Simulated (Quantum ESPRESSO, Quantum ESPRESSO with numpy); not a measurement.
# SiO2: band edges, effective masses and transport, part 7 of 7

How do electrons and holes move in SiO2? Find the band edges, their curvature and the transport coefficients against doping.

Quantum ESPRESSO 7.5; DFT PBEsol, scalar-relativistic, plane waves, GBRV ultrasoft pseudopotentials.

So far. Step 4 (Ground state): At this level the gap is 5.57 eV on the k-mesh of the self-consistent run, which can miss the band edges. Step 6 (Bands along a path): The path shows an indirect gap of 5.56 eV (valence top between Γ and A, conduction bottom at Γ). The least direct gap is 5.75 eV. The relaxed cell has a = 5.083, c = 5.562 Å (conventional setting).

## Step 9: Curvature at the band edges

Central differences along 13 directions give the curvature at each extremum. Two step lengths are used, which the caption names.

bands.in reads:

```
 &control
  verbosity = 'high'
    calculation='bands',
    prefix='x',
    outdir='./tmp',
    pseudo_dir='./pseudo',
 /
 &system
  nbnd = 39
    ibrav=0,
    nat=9,
    ntyp=2,
    ecutwfc=45.0,
    ecutrho=270.0,
    occupations='fixed',
 /
 &electrons
  diago_full_acc = .true.
  diago_thr_init = 1.0d-9
    conv_thr=1.0d-12,
    mixing_beta=0.7,
    electron_maxstep=100,
 /
ATOMIC_SPECIES
 Si     28.0850  Si.upf
 O      15.9990  O.upf
CELL_PARAMETERS angstrom
     5.083132835    0.000000000    0.000000000
    -2.541566417    4.402122166    0.000000000
     0.000000000    0.000000000    5.561551092
ATOMIC_POSITIONS crystal
 Si     0.000000000   0.500000000   0.333333333
 Si     0.500000000   0.500000000   0.666666667
 Si     0.500000000   0.000000000   0.000000000
 O      0.584620672   0.792310336   0.833333333
 O      0.792310336   0.584620672   0.500000000
 O      0.792310336   0.207689664   0.166666667
 O      0.415379328   0.207689664   0.833333333
 O      0.207689664   0.415379328   0.500000000
 O      0.207689664   0.792310336   0.166666667
K_POINTS crystal
 159
   0.000000000  0.000000000  0.000000000 1
   0.006472046 -0.003236023  0.000000000 1
   0.000000000  0.005604956  0.000000000 1
   0.000000000  0.000000000  0.007081187 1
   0.004576427  0.001675089  0.000000000 1
   0.004576427 -0.006251516  0.000000000 1
   0.004576427 -0.002288214  0.005007155 1
   0.004576427 -0.002288214 -0.005007155 1
      [... 151 more points cut here ...]
```

On the command line:

```bash
$ OMP_NUM_THREADS=1 mpirun -n 4 pw.x -nk 4 -in bands.in > bands.out
```

Output:

```text
[banner, memory and clock lines left out]
Program PWSCF v.7.5

     Atomic positions and unit cell read from directory:
     ./tmp/x.save/

     Message from routine setup:
     using ibrav=0 with symmetry is DISCOURAGED, use correct ibrav instead

     G-vector sticks info

     bravais-lattice index     =            0
     lattice parameter (alat)  =       9.6057  a.u.
     unit-cell volume          =     839.8197 (a.u.)^3
     number of atoms/cell      =            9
     number of atomic types    =            2
     number of electrons       =        48.00
     number of Kohn-Sham states=           39
     kinetic-energy cutoff     =      45.0000  Ry
     charge density cutoff     =     270.0000  Ry
     Exchange-correlation= SLA  PW   PSX  PSC
                           (   1   4  10   8   0   0   0)

     celldm(1)=   9.605729  celldm(2)=   0.000000  celldm(3)=   0.000000
     celldm(4)=   0.000000  celldm(5)=   0.000000  celldm(6)=   0.000000

     crystal axes: (cart. coord. in units of alat)
               a(1) = (   1.000000   0.000000   0.000000 )
               a(2) = (  -0.500000   0.866025   0.000000 )
               a(3) = (   0.000000   0.000000   1.094119 )

     reciprocal axes: (cart. coord. in units 2 pi/alat)
               b(1) = (  1.000000  0.577350 -0.000000 )
               b(2) = (  0.000000  1.154701  0.000000 )
               b(3) = (  0.000000 -0.000000  0.913978 )

     PseudoPot. # 1 for Si read from file:
     ./pseudo/Si.upf
     Pseudo is Ultrasoft + core correction, Zval =  4.0
     Using radial grid of  899 points,  6 beta functions with:
                l(1) =   0
                l(2) =   0
                l(3) =   1
                l(4) =   1
                l(5) =   2
                l(6) =   2
     Q(r) pseudized with  8 coefficients,  rinner =    0.900   0.900   0.900
                                                       0.900   0.900

     PseudoPot. # 2 for O  read from file:
     ./pseudo/O.upf
     Pseudo is Ultrasoft + core correction, Zval =  6.0
     Using radial grid of  737 points,  5 beta functions with:
                l(1) =   0
                l(2) =   0
                l(3) =   1
                l(4) =   1
                l(5) =   2
     Q(r) pseudized with  8 coefficients,  rinner =    0.900   0.900   0.900
                                                       0.900   0.900

     atomic species   valence    mass     pseudopotential
     Si                4.00    28.08500     Si( 1.00)
     O                 6.00    15.99900     O ( 1.00)

     12 Sym. Ops. (no inversion) found ( 8 have fractional translation)

   Cartesian axes

     site n.     atom                  positions (alat units)
         1        Si     tau(   1) = (  -0.2500000   0.4330127   0.3647063  )
         2        Si     tau(   2) = (   0.2500000   0.4330127   0.7294125  )
         3        Si     tau(   3) = (   0.5000000   0.0000000   0.0000000  )
         4        O      tau(   4) = (   0.1884655   0.6861609   0.9117656  )
         5        O      tau(   5) = (   0.5000000   0.5062964   0.5470594  )
         6        O      tau(   6) = (   0.6884655   0.1798645   0.1823531  )
         7        O      tau(   7) = (   0.3115345   0.1798645   0.9117656  )
         8        O      tau(   8) = (   0.0000000   0.3597291   0.5470594  )
         9        O      tau(   9) = (  -0.1884655   0.6861609   0.1823531  )

   Crystallographic axes

     site n.     atom                  positions (cryst. coord.)
         1        Si     tau(   1) = (  0.0000000  0.5000000  0.3333333  )
         2        Si     tau(   2) = (  0.5000000  0.5000000  0.6666667  )
         3        Si     tau(   3) = (  0.5000000  0.0000000  0.0000000  )
         4        O      tau(   4) = (  0.5846207  0.7923103  0.8333333  )
         5        O      tau(   5) = (  0.7923103  0.5846207  0.5000000  )
         6        O      tau(   6) = (  0.7923103  0.2076897  0.1666667  )
         7        O      tau(   7) = (  0.4153793  0.2076897  0.8333333  )
         8        O      tau(   8) = (  0.2076897  0.4153793  0.5000000  )
         9        O      tau(   9) = (  0.2076897  0.7923103  0.1666667  )

     number of k points=   159
                       cart. coord. in units 2pi/alat
        k(    1) = (   0.0000000   0.0000000   0.0000000), wk =   0.0125786
        k(    2) = (   0.0064720  -0.0000000   0.0000000), wk =   0.0125786
        k(    3) = (   0.0000000   0.0064720   0.0000000), wk =   0.0125786
        k(    4) = (   0.0000000   0.0000000   0.0064720), wk =   0.0125786
        k(    5) = (   0.0045764   0.0045764   0.0000000), wk =   0.0125786
        k(    6) = (   0.0045764  -0.0045764   0.0000000), wk =   0.0125786
        [...]

                       cryst. coord.
        k(    1) = (   0.0000000   0.0000000   0.0000000), wk =   0.0125786
        k(    2) = (   0.0064720  -0.0032360   0.0000000), wk =   0.0125786
        k(    3) = (   0.0000000   0.0056050   0.0000000), wk =   0.0125786
        k(    4) = (   0.0000000   0.0000000   0.0070812), wk =   0.0125786
        k(    5) = (   0.0045764   0.0016751   0.0000000), wk =   0.0125786
        k(    6) = (   0.0045764  -0.0062515   0.0000000), wk =   0.0125786
        [...]

     Dense  grid:    63013 G-vectors     FFT dimensions: (  54,  54,  60)

     Smooth grid:    34335 G-vectors     FFT dimensions: (  45,  45,  45)

     Dynamical RAM for                 wfc:       2.55 MB

     Dynamical RAM for     wfc (w. buffer):       2.55 MB

     Dynamical RAM for           str. fact:       1.92 MB

     Dynamical RAM for           local pot:       0.00 MB

     Dynamical RAM for          nlocal pot:       8.62 MB

     Dynamical RAM for                qrad:       2.64 MB

     Dynamical RAM for          rho,v,vnew:       6.89 MB

     Dynamical RAM for           G-vectors:       3.87 MB

     Dynamical RAM for          h,s,v(r/c):       0.28 MB

     Dynamical RAM for          <psi|beta>:       0.08 MB

     Dynamical RAM for                 psi:       5.10 MB

     Dynamical RAM for                hpsi:       5.10 MB

     Dynamical RAM for                spsi:       5.10 MB

     Dynamical RAM for      wfcinit/wfcrot:       5.13 MB

     Dynamical RAM for           addusdens:      46.87 MB

     Check: negative core charge=   -0.000002

     The potential is recalculated from file :
     ./tmp/x.save/charge-density

     Starting wfcs are   36 randomized atomic wfcs +    3 random wfcs

     Band Structure Calculation
     Davidson diagonalization with overlap

     Computing kpt #:     1  of    40 on this pool

     Computing kpt #:     2  of    40 on this pool

     Computing kpt #:     3  of    40 on this pool

     Computing kpt #:     4  of    40 on this pool

     Computing kpt #:     5  of    40 on this pool

     Computing kpt #:     6  of    40 on this pool

     Computing kpt #:     7  of    40 on this pool

     Computing kpt #:     8  of    40 on this pool

     Computing kpt #:     9  of    40 on this pool

     Computing kpt #:    10  of    40 on this pool

     Computing kpt #:    11  of    40 on this pool

     Computing kpt #:    12  of    40 on this pool

     Computing kpt #:    13  of    40 on this pool

     Computing kpt #:    14  of    40 on this pool

     Computing kpt #:    15  of    40 on this pool

     Computing kpt #:    16  of    40 on this pool

[...]
Computing kpt #:    33  of    40 on this pool

     Computing kpt #:    34  of    40 on this pool

     Computing kpt #:    35  of    40 on this pool

     Computing kpt #:    36  of    40 on this pool

     Computing kpt #:    37  of    40 on this pool

     Computing kpt #:    38  of    40 on this pool

     Computing kpt #:    39  of    40 on this pool

     Computing kpt #:    40  of    40 on this pool

     ethr =  1.00E-09,  avg # of iterations = 32.9

     End of band structure calculation

          k = 0.0000 0.0000 0.0000 (  4301 PWs)   bands (ev):

   -17.6073 -16.1500 -16.1500 -15.5407 -15.5128 -15.5128  -6.8843  -6.8843
    -4.0910  -3.7666  -3.6708  -3.6708  -1.2374  -1.1838  -1.1838  -0.9079
    -0.0592  -0.0515  -0.0515   0.6560   0.6560   1.1881   1.1881   1.4644
     7.2112  10.4558  10.4558  10.7153  10.7153  11.5336  12.4821  13.6820
    14.5416  14.5416  14.9169  14.9169  15.2678  15.2678  15.2988

          k = 0.0065-0.0000 0.0000 (  4301 PWs)   bands (ev):

   -17.6072 -16.1501 -16.1500 -15.5407 -15.5129 -15.5128  -6.8843  -6.8841
    -4.0910  -3.7670  -3.6709  -3.6702  -1.2373  -1.1842  -1.1837  -0.9074
    -0.0593  -0.0518  -0.0515   0.6558   0.6559   1.1883   1.1884   1.4642
     7.2116  10.4557  10.4559  10.7154  10.7157  11.5340  12.4816  13.6812
    14.5414  14.5422  14.9171  14.9171  15.2676  15.2676  15.2986

          k = 0.0000 0.0065 0.0000 (  4301 PWs)   bands (ev):

   -17.6072 -16.1501 -16.1500 -15.5407 -15.5129 -15.5128  -6.8843  -6.8841
    -4.0910  -3.7670  -3.6709  -3.6702  -1.2373  -1.1842  -1.1837  -0.9074
    -0.0593  -0.0518  -0.0515   0.6558   0.6559   1.1883   1.1884   1.4642
     7.2116  10.4557  10.4559  10.7154  10.7157  11.5340  12.4816  13.6812
    14.5414  14.5422  14.9171  14.9171  15.2676  15.2676  15.2986

          k = 0.0000 0.0000 0.0065 (  4295 PWs)   bands (ev):

   -17.6072 -16.1652 -16.1349 -15.5407 -15.5129 -15.5128  -6.9135  -6.8549
    -4.0911  -3.7668  -3.6838  -3.6577  -1.2373  -1.1889  -1.1786  -0.9078
    -0.0594  -0.0527  -0.0505   0.6388   0.6731   1.1737   1.2025   1.4644
     7.2116  10.4514  10.4598  10.7038  10.7273  11.5339  12.4820  13.6817
    14.5342  14.5480  14.8978  14.9353  15.2587  15.2766  15.2988

     [... levels at further points cut ...]
          k = 0.0374-0.6147-0.0374 (  4302 PWs)   bands (ev):

   -17.1683 -16.7073 -16.1373 -15.5382 -15.5369 -15.5302  -7.0439  -5.9524
    -4.3806  -4.0595  -3.8802  -3.0361  -1.4449  -1.3475  -0.8708  -0.7175
    -0.4477  -0.3818  -0.0132   0.4380   0.5218   0.6946   1.2981   1.6351
     9.2154  10.1117  11.0577  11.1214  11.2376  11.6263  12.3518  13.1002
    13.3035  13.6474  13.7747  14.5352  14.7604  14.9114  15.5582

     XML data file, pseudopotentials, collected wavefunctions
```

It took 1.8 min on 4 MPI ranks of Arm Neoverse V1, shared host; peak memory 0.11 GiB; 7.3 min of CPU time.

This step gave:

- gap: 5.556 eV
- least direct gap at the extrema: 5.747 eV

Principal masses from central differences at 0.008 and 0.03 1/Å; none where several bands meet, where no mass tensor could be fitted or where the gap at the point is too small for a parabola; 0.04 and 0.08 1/Å away from Γ, extrapolated to zero step, since the plane-wave count jumps with k. Band extrema:

```tsv
band	point	k1	k2	k3	valleys in the zone	degeneracy	E - E_VBM (eV)	direct gap there (eV)	m1 (m_e)	m2 (m_e)	m3 (m_e)	DOS mass of one valley (m_e)	conductivity mass (m_e)	non-parabolicity (1/eV)
conduction	Γ	0	0	0	1	1	5.556	5.747	0.511	0.528	0.528	0.522	0.522	-
valence	Γ-A 0.85	0	0	0.4233	2	1	0	6.958	2.23	3.07	3.08	2.76	2.73	-
valence	M	0	0.5	0	3	1	-0.0103	7.595	1.73	2.58	3.45	2.49	2.39	-
```

Cartesian directions of the cell. Directional masses, by row:

```tsv
band	point	branch from the edge	offset from the edge (eV)	m along 100 (m_e)	m along 010 (m_e)	m along 001 (m_e)	m along 110 (m_e)	m along 101 (m_e)	m along 011 (m_e)	m along 111 (m_e)
conduction	Γ	1	0	0.528	0.528	0.511	0.528	0.519	0.519	0.522
valence	Γ-A 0.85	1	0	3.08	3.07	2.23	3.07	2.59	2.58	2.73
valence	Γ-A 0.85	2	0.0401	1.55	1.55	6.48	1.55	2.51	2.51	2.08
valence	M	1	0	3.45	2.59	1.72	2.95	2.3	2.07	2.38
```

The band alignment (eV, zero at the valence-band maximum):

```tsv
	energy (eV)
conduction Γ	5.56
valence Γ-A 0.85	0.00
valence Γ-A 0.85	-0.04
valence M	-0.01
```

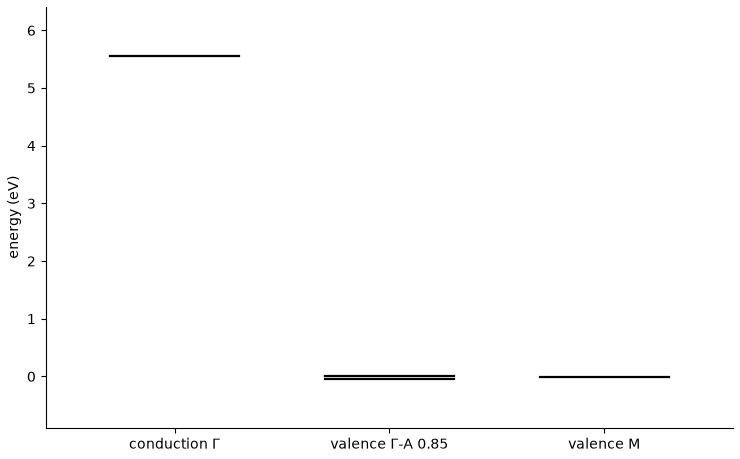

Band alignment.

The refined gap is 5.556 eV, 10 meV under the value on the ground-state mesh, which misses an extremum.

## Step 10: Boltzmann transport at constant relaxation time

The bands are interpolated by star functions and summed on a fine mesh. With rigid bands and one relaxation time τ, the Seebeck coefficient is free of τ and the conductivities scale with it.

This step: DFT PBEsol, scalar-relativistic, plane waves, GBRV ultrasoft pseudopotentials (Quantum ESPRESSO with numpy post-processing).

This step gave:

- hole density-of-states mass at 300 K: 8.74 m_e, all valleys
- electron density-of-states mass at 300 K: 0.548 m_e, all valleys; rough where light
- gap used: 5.556 eV

Rigid bands, constant relaxation time; rows that the mesh does not resolve are left out; y agrees with x. Transport, by row, the first 40 of 48 rows:

```tsv
T (K)	doping (cm^-3, + holes)	mu - E_VBM (eV)	S x (uV/K)	S z (uV/K)	sigma/tau x (1/(Ω m s))	sigma/tau z (1/(Ω m s))	kappa_e/tau x (W/(m K s))	kappa_e/tau z (W/(m K s))	S² sigma/tau x (W/(m K² s))	S² sigma/tau z (W/(m K² s))	R_H, B along z (cm³/C)	Lorenz number (1e-8 V²/K²)	conductivity mass (m_e)	minority/majority carriers	mean S with tau ~ 1/DOS (uV/K)
300	-1.00e21	6.188	-17	-14.5	4.34e19	4.34e19	3.17e14	3.18e14	1.25e10	9.09e9	-0.00624	2.43	0.649	7.10e-105	-6.5
300	-3.00e20	5.852	-35.4	-34.8	1.45e19	1.63e19	1.04e14	1.15e14	1.83e10	1.98e10	-0.0208	2.37	0.559	1.10e-98	-21.6
300	-1.00e20	5.696	-71.4	-75.3	5.04e18	5.46e18	3.39e13	3.65e13	2.56e10	3.09e10	-0.0624	2.24	0.544	1.30e-95	-50.3
300	-3.00e19	5.61	-139.2	-146.4	1.55e18	1.57e18	9.40e12	9.74e12	3.00e10	3.37e10	-0.208	2.04	0.543	1.20e-93	-107.8
300	-1.00e19	5.564	-220.8	-228.8	5.22e17	5.13e17	2.97e12	3.03e12	2.54e10	2.69e10	-0.624	1.92	0.543	2.20e-92	-183.1
300	-3.00e18	5.527	-319.7	-328	1.57e17	1.52e17	8.67e11	8.81e11	1.60e10	1.64e10	-2.08	1.87	0.544	3.10e-91	-279.3
300	-1.00e18	5.497	-412.9	-421.3	5.24e16	5.07e16	2.87e11	2.91e11	8.93e9	8.99e9	-6.24	1.85	0.544	3.00e-90	-371.6
300	-1.00e17	5.436	-610.6	-619.1	5.24e15	5.06e15	2.86e10	2.90e10	1.95e9	1.94e9	-62.4	1.85	0.544	3.10e-88	-569
300	1.00e17	0.2269	978.6	998.7	5.85e14	1.25e15	2.59e9	5.84e9	5.61e8	1.25e9	79.1	1.52	3.49	3.10e-88	939.9
300	1.00e18	0.1674	780.2	800.3	5.85e15	1.25e16	2.59e10	5.84e10	3.56e9	8.01e9	7.91	1.52	3.49	3.10e-90	741.5
300	3.00e18	0.1389	685.6	705.6	1.76e16	3.75e16	7.76e10	1.75e11	8.25e9	1.87e10	2.64	1.52	3.49	3.40e-91	646.9
300	1.00e19	0.1078	581.9	601.9	5.85e16	1.25e17	2.59e11	5.84e11	1.98e10	4.53e10	0.792	1.52	3.49	3.10e-92	543.3
300	3.00e19	0.0792	487.4	507.5	1.75e17	3.75e17	7.75e11	1.75e12	4.16e10	9.65e10	0.264	1.52	3.5	3.40e-93	449.2
300	1.00e20	0.0474	384.4	404.3	5.81e17	1.25e18	2.58e12	5.82e12	8.58e10	2.04e11	0.0794	1.52	3.51	3.00e-94	347.2
300	3.00e20	0.0171	291.8	311.3	1.71e18	3.73e18	7.67e12	1.73e13	1.46e11	3.61e11	0.0266	1.52	3.54	3.10e-95	257.7
300	1.00e21	-0.0201	194.5	212.6	5.40e18	1.22e19	2.48e13	5.63e13	2.04e11	5.53e11	0.00813	1.53	3.67	2.20e-96	171.2
600	-1.00e21	6.184	-34	-30.3	4.33e19	4.34e19	6.22e14	6.35e14	5.01e10	3.97e10	-0.00625	2.41	0.651	2.40e-52	-13.8
600	-3.00e20	5.845	-69.3	-67.4	1.44e19	1.60e19	1.95e14	2.09e14	6.93e10	7.27e10	-0.0208	2.22	0.566	5.70e-49	-43.3
600	-1.00e20	5.681	-128.4	-131.8	4.98e18	5.44e18	6.13e13	6.54e13	8.21e10	9.44e10	-0.0625	2.04	0.549	4.10e-47	-96.6
600	-3.00e19	5.577	-215.6	-222	1.52e18	1.61e18	1.74e13	1.83e13	7.06e10	7.91e10	-0.208	1.9	0.546	1.00e-45	-177.9
600	-1.00e19	5.508	-305	-312.3	5.10e17	5.31e17	5.66e12	5.93e12	4.74e10	5.18e10	-0.625	1.85	0.545	1.20e-44	-264.8
600	-3.00e18	5.441	-406.9	-414.5	1.53e17	1.59e17	1.68e12	1.76e12	2.54e10	2.73e10	-2.08	1.84	0.545	1.40e-43	-365.6
600	-1.00e18	5.383	-501	-508.8	5.11e16	5.29e16	5.59e11	5.85e11	1.28e10	1.37e10	-6.25	1.83	0.545	1.30e-42	-459.4
600	-1.00e17	5.263	-699.2	-707	5.11e15	5.28e15	5.58e10	5.84e10	2.50e9	2.64e9	-62.5	1.83	0.545	1.30e-40	-657.5
600	1.00e17	0.5157	1047	1051	4.58e14	1.09e15	3.33e9	6.65e9	5.02e8	1.20e9	94.4	1.11	4.22	1.30e-40	1049
600	1.00e18	0.3966	848.3	852.9	4.58e15	1.09e16	3.33e10	6.65e10	3.30e9	7.92e9	9.44	1.11	4.22	1.30e-42	850.5
600	3.00e18	0.3398	753.6	758.2	1.37e16	3.27e16	1.00e11	1.99e11	7.80e9	1.88e10	3.15	1.11	4.22	1.50e-43	755.8
600	1.00e19	0.2775	649.9	654.5	4.58e16	1.09e17	3.33e11	6.65e11	1.93e10	4.66e10	0.945	1.11	4.22	1.30e-44	652.1
600	3.00e19	0.2206	555.2	559.8	1.37e17	3.26e17	1.00e12	1.99e12	4.23e10	1.02e11	0.315	1.11	4.22	1.50e-45	557.6
600	1.00e20	0.1578	451.6	456	4.56e17	1.09e18	3.33e12	6.65e12	9.30e10	2.26e11	0.0947	1.11	4.23	1.30e-46	454.4
600	3.00e20	0.0995	357.2	361.2	1.36e18	3.25e18	1.00e13	1.99e13	1.73e11	4.24e11	0.0317	1.12	4.25	1.40e-47	361.2
600	1.00e21	0.0321	254.4	256.7	4.41e18	1.07e19	3.34e13	6.66e13	2.85e11	7.03e11	0.0097	1.14	4.34	1.10e-48	262.3
900	-1.00e21	6.177	-50.6	-47.3	4.30e19	4.33e19	9.02e14	9.44e14	1.10e11	9.69e10	-0.00625	2.36	0.654	9.70e-35	-22.6
900	-3.00e20	5.832	-99.9	-96.3	1.42e19	1.56e19	2.74e14	2.87e14	1.42e11	1.45e11	-0.0208	2.11	0.575	2.70e-32	-64.9
900	-1.00e20	5.656	-170.8	-171.8	4.91e18	5.36e18	8.68e13	9.05e13	1.43e11	1.58e11	-0.0625	1.93	0.557	8.00e-31	-132.3
900	-3.00e19	5.527	-264.7	-268.1	1.49e18	1.60e18	2.51e13	2.61e13	1.05e11	1.15e11	-0.208	1.85	0.553	1.40e-29	-223.1
900	-1.00e19	5.432	-356.3	-360.5	5.00e17	5.34e17	8.26e12	8.56e12	6.34e10	6.94e10	-0.625	1.82	0.552	1.40e-28	-313.5
900	-3.00e18	5.335	-459	-463.5	1.50e17	1.60e17	2.47e12	2.55e12	3.16e10	3.44e10	-2.08	1.81	0.551	1.70e-27	-415.7
900	-1.00e18	5.249	-553.4	-557.9	5.00e16	5.33e16	8.21e11	8.50e11	1.53e10	1.66e10	-6.25	1.8	0.551	1.50e-26	-509.9
900	-1.00e17	5.07	-751.7	-756.3	5.01e15	5.33e15	8.20e10	8.49e10	2.83e9	3.05e9	-62.5	1.8	0.551	1.50e-24	-708.1
```

Mean of the diagonal. Seebeck coefficient against p-type doping:

```tsv
p-type doping (cm^-3)	300 K (μV/K)	600 K (μV/K)	900 K (μV/K)
1.0e17	985	1048	1076
1.0e18	787	850	877
3.0e18	692	755	783
1.0e19	589	651	679
3.0e19	494	557	584
1.0e20	391	453	480
3.0e20	298	358	386
1.0e21	200	255	282
```

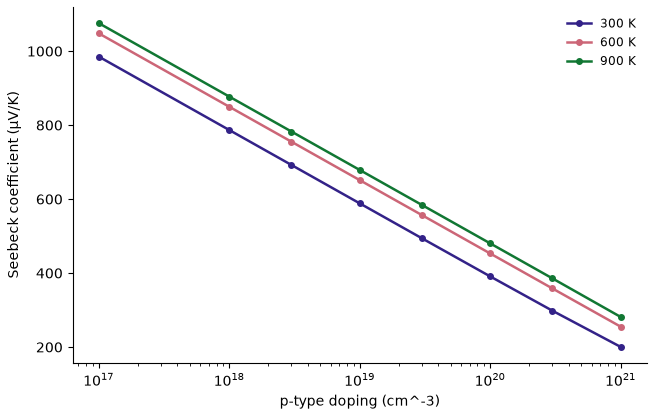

Seebeck coefficient against p-type doping.

The density of states has structure finer than the step of the table below, so its rows give means over 0.5 eV, whole bins alone (the curve runs from -1.5 to 7.02 eV). Peaks (eV: height): -1.30: 8.09, -0.94: 10.5, -0.78: 9.15, -0.38: 9.56, -0.10: 12.9.

Table of density of states by energy, zero at the valence-band maximum; means over each step:

```tsv
energy (eV)	density of states (states/eV/cell)
-1.0	6.58
-0.5	6.90
0.0	3.46
0.5	0
1.0	0
1.5	0
2.0	0
2.5	0
3.0	0
3.5	0
4.0	0
4.5	0
5.0	0
5.5	0.0388
6.0	0.252
6.5	0.461
```

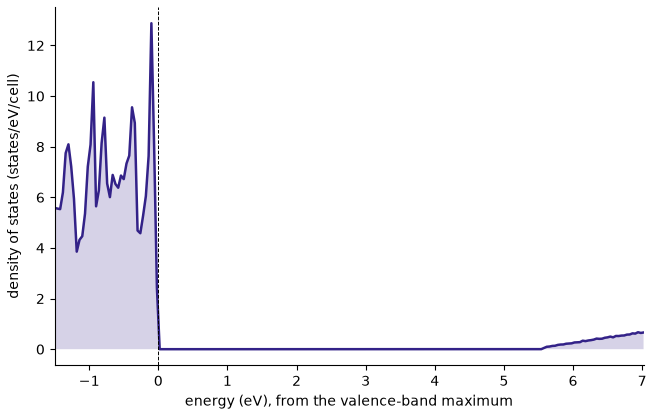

Density of states against energy.

Settings: bands on 12×12×8 points, 654 star functions (5 a point), sums on 72×72×55; no shift of the gap.

The thermal density-of-states mass of electrons, 0.55 mₑ, agrees with 0.52 mₑ from the curvature and the valley count.

## Step 11: Results

* gap: 5.556 eV, indirect
* valence-band maximum: Γ–A at 0.85
* conduction-band minimum: Γ
* electron masses (mₑ): 0.511, 0.528, 0.528
* hole masses (mₑ): 2.23, 3.07, 3.08
* hole valleys: 2
* Seebeck coefficient at 300 K, n-type 1e19 cm⁻³ (x, y, z): -221, -221, -229 µV/K
* Seebeck coefficient at 300 K, p-type 1e19 cm⁻³ (x, y, z): 582, 582, 602 µV/K

**Reading.** SiO2 has an indirect gap of 5.56 eV at this level, from Γ–A at 0.85 to Γ, with conductivity masses of 0.52 mₑ (from the curvature) for electrons and 2.7 mₑ for holes. The conduction valley is nearly isotropic. At 1e20 cm⁻³ and 300 K the power factor over τ is larger for holes, by a factor of 4.6; equal relaxation times are assumed, which favours heavy bands. Between 1e17 and 1e18 cm⁻³ the Seebeck coefficient of holes falls by 198 µV/K, the (k/e) ln 10 = 198 µV/K a decade of a non-degenerate gas. At 300 K and 1e18 cm⁻³ the holes give a Lorenz number of 1.52e-8 V²/K², against 1.86e-8 for one parabolic band: bands that are flat along one direction or narrow against kT pull it down (1.49e-8 in two dimensions). Semilocal functionals usually give gaps that are too small, and light masses that are too light along with them.

[Launcher and loader lines and one remark on files are left out of these logs.]

[Logs are printed without paths, hosts, clocks, repeated set-up lines and the standing remarks that a program may print on its own settings, such as how far it seeks lower states.]

[Hosts, paths, dates, database ids (printed as entryN), source tags and the programs' standing remarks are cut or masked in the printed files.]
